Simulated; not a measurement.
# Electron bands of SnO₂

A single layer of SnO₂ with a hexagonal cell, 2.0 Å from its lowest to its highest nuclei; a = 3.227 Å in the plane. These bands were taken from a PBE calculation by the program (a plane-wave cutoff of 420 eV and 9 × 9 × 1 k-points). Zero is the top of the valence band.

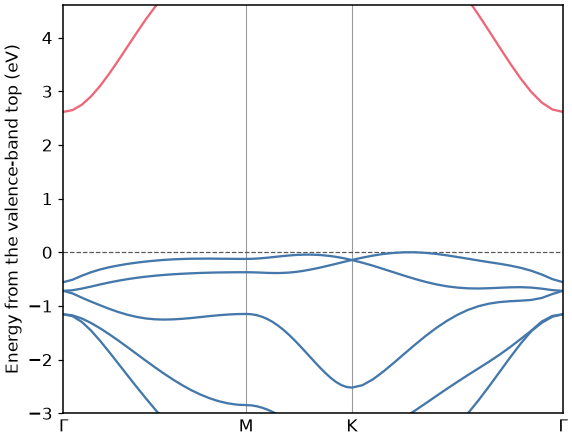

**Where on the path does the valence band peak?** Between K and Γ (about 25 % of the way from K).

**Where does the lowest empty state lie?** At Γ.

**Is the gap on this path direct, and how large is it?** Indirect, 2.62 eV; the smallest vertical gap is 3.16 eV.

PBE as a rule gives too small a gap, so the measured one is probably larger. Spin–orbit coupling is left out.

Cost of the run (SCF and bands, PBE, SnO2, 3 atoms, k-mesh 9×9×1, cutoff 420 eV): 1.7 s of wall time on 4 threads of AMD EPYC 7B13 (Zen 3), shared host.
